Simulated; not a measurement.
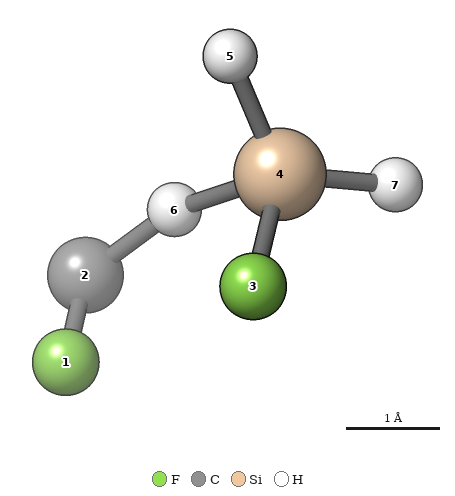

Fig. 1: The structure as given in the input (ball-and-stick view, seen at a tilt; atoms are numbered from 1 in the order of the input). Bond lengths as drawn: C–F 1.22 Å, C–H 1.34 Å, F–Si 1.57 Å and H–Si 1.47 to 1.72 Å.

## CH$_{3}$F$_{2}$Si (charge +1): single-point calculation

CH$_{3}$F$_{2}$Si, charge +1, computed with RKS r2SCAN-D4/def2-TZVPP.

The geometry comes from this level: PBE0-D4/def2-TZVP.

### Input
```yaml
crystal:
  periodic: [false, false, false]
  atoms:
    - {symbol: F, position_ang: [0.118622, -1.276113, 1.327312]}
    - {symbol: C, position_ang: [-0.921949, -1.138064, 0.704573]}
    - {symbol: F, position_ang: [1.341332, 1.240623, 0.310136]}
    - {symbol: Si, position_ang: [0.015448, 1.434424, -0.499151]}
    - {symbol: H, position_ang: [-0.884768, 2.459403, 0.050771]}
    - {symbol: H, position_ang: [-0.781933, 0.007232, 0.026920]}
    - {symbol: H, position_ang: [0.138517, 1.154633, -1.937870]}
basis:
  gaussian: {orbitals: def2-TZVPP}
total_charge: 1
hamiltonian: {xc: r2scan, dispersion: d4}
```

Command:
```bash
dft run in.yaml --threads 2 --pin off --events-out ev --progress --plain --max-ram 4352MiB
```

### What the program printed
```
Functional definition: r2SCAN
  name "r2SCAN"
  cite "Furness, Kaplan, Ning, Perdew & Sun, J. Phys. Chem. Lett. 11, 8208 (2020) doi:10.1021/acs.jpclett.0c02405"
  cite "Furness, Kaplan, Ning, Perdew & Sun, J. Phys. Chem. Lett. 11, 9248 (2020) doi:10.1021/acs.jpclett.0c03077"
  parent r2scan
  parameter k0 = 0.174
  parameter k1 = 0.065
  parameter a1 = 4.9479
  exchange = r2scan_x(k0 = k0, k1 = k1, a1 = a1)
  correlation = r2scan_c
957 factors; their error is unknown
mean field evaluation 1: about -14377.4621 eV, gradient 7.8e1 eV
mean field evaluation 2: about -14306.8556 eV, gradient 2.1e2 eV
mean field evaluation 4: about -14384.2680 eV, gradient 2.1e1 eV
mean field evaluation 8: about -14385.5188 eV, gradient 2.6e-1 eV
mean field evaluation 16: about -14385.4948 eV, gradient 1.6e-4 eV
mean field -14385.49477194 eV, -528.6571820301 hartree, gradient 3.9e-5 eV, S^2 0.000000; 0 other end points of the search recorded, 0 dependent functions left out
reference -14385.49478282 eV, -528.6571824301 hartree; 20, 20 occupied and 157, 157 virtual orbitals, 957 factors
Total energy: -14385.51603394 eV, -528.6579633945 hartree
```

### Key numbers

```json
{"quantity": "outcome", "value": "converged"}
{"quantity": "total energy", "value": "−14385.5160 eV"}
{"quantity": "mean-field energy", "value": "−14385.4948 eV"}
{"quantity": "dispersion energy", "value": "−0.0213 eV"}
{"quantity": "SCF solution under orbital rotations", "value": "stable"}
{"quantity": "hardware", "value": "2 threads of Intel Xeon, 11 GiB of memory available, shared host"}
{"quantity": "wall time", "value": "2.4 s (CPU time 4.2 s)"}
{"quantity": "peak memory", "value": "0.21 GiB"}
```
